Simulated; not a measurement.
# Phonons of YN

YN (space group Fm3̄m, No. 225); a = 4.856 Å. The phonons were computed with PBEsol by linear response on a 4 × 4 × 4 mesh of wavevectors (a plane-wave cutoff of 420 eV and 12 × 12 × 12 k-points), at the computed lattice constants. The density of states beside it is slightly smoothed.

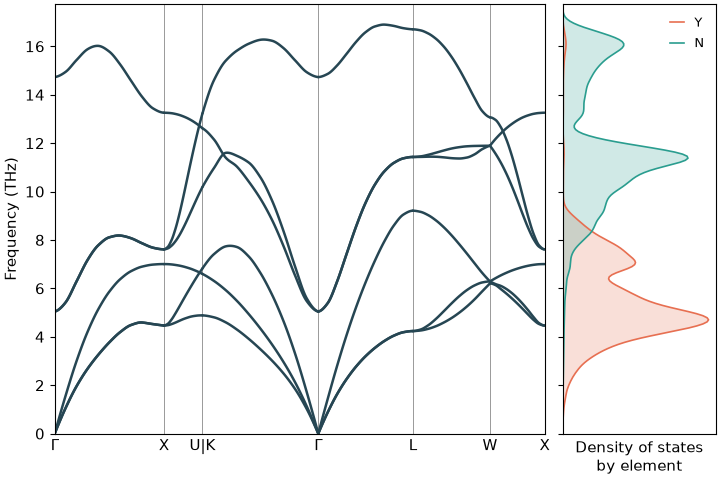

The primitive cell holds two atoms, which makes six branches: three acoustic ones and three optical ones. The top of the dispersion is 16.90 THz, reached between L and Γ, about 30 % of the way from L. In the lowest 30 % of the frequency range Y has 98 % of the density of states, in the highest quarter N has 96 %. Half of the modes lie below 8.21 THz. The zero-point energy comes to 54 meV per atom.

Cost of the run (DFPT phonons, PBEsol, YN, 2 atoms, k-mesh 12×12×12, cutoff 420 eV, q-mesh 4×4×4): 1.9 min of wall time on 4 threads of Arm Neoverse V1, shared host.
